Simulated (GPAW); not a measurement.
# Te: what the fields show

```
CELL_PARAMETERS angstrom
-2.95779 3.87597 1.53515
2.95779 -3.87597 1.53515
2.95779 3.87597 -1.53515
ATOMIC_POSITIONS crystal
Te 0.00093 0.75093 0.25000
Te 0.99907 0.24907 0.75000
```

Space group Imma; a structure from a database of computed crystals, not necessarily the ambient phase.

Theory: GPAW Kohn-Sham DFT of a periodic cell, PBE, GPAW PAW data sets (gpaw-data 1.2.1) (GPAW).

In a PAW calculation such maps are meaningful between the atoms, not at the nuclei.

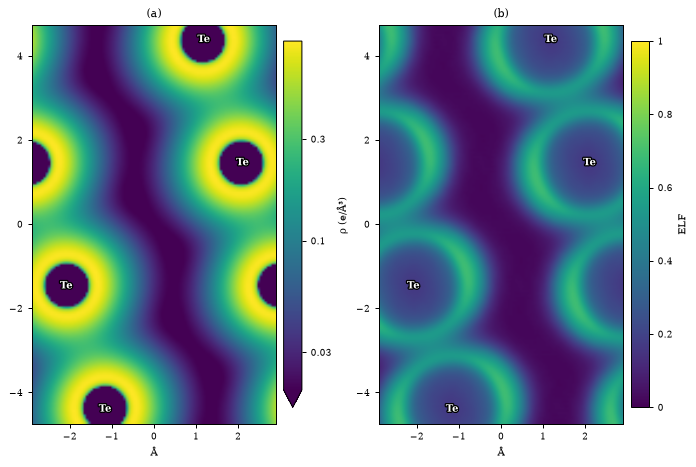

Figure 1. (a) valence pseudo-density; (b) ELF on the (11̄0) plane of the calculation cell.

Question: Interpret the plot.

Answer: The section cuts through Te sites. Te–Te (3.07 Å): the density is about 0.27 e/Å³ at the midpoint; the ELF peaks at about 0.55 in the valence shell of Te, 1.3 Å from its nucleus, and is about 0.50 at the midpoint. Between the atoms the lowest density in this plane is 0.02 e/Å³.

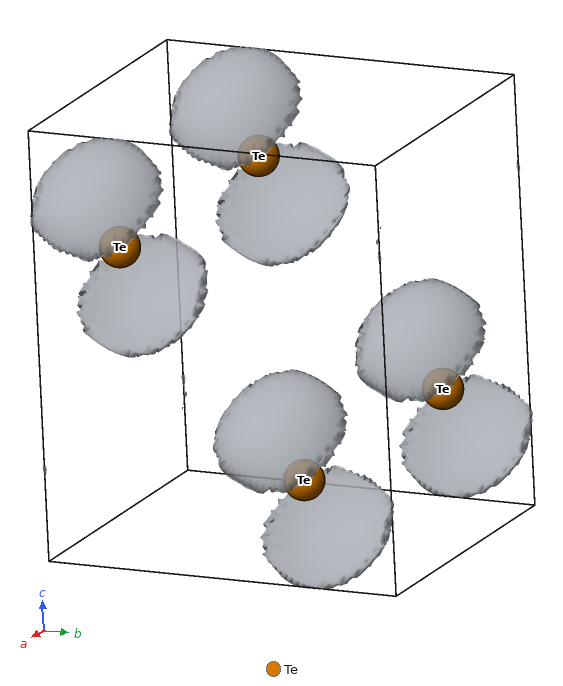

Figure 2. Isosurface of the electron localisation function at 0.7 (grey), seen slightly off an axis. Core shells and regions of very low density are left out.

Question: What do the ELF domains correspond to?

Answer: At this value the surface marks out four lobes on Te, pointing away from the bonds (lone pairs), counted in one cell of 2 atoms. Any copies at cell faces, edges or corners count once. Along the contacts the grid gives the following. Te–Te (2.96 Å): the ELF peaks at about 0.55 in the valence shell of Te, 1.3 Å from its nucleus, and is about 0.50 at the midpoint.

Time and hardware: the PBE single point behind this (2 atoms in its input) took 2.5 min of wall time on one thread of Arm Neoverse V2. The host was shared with other jobs, which can slow a run.
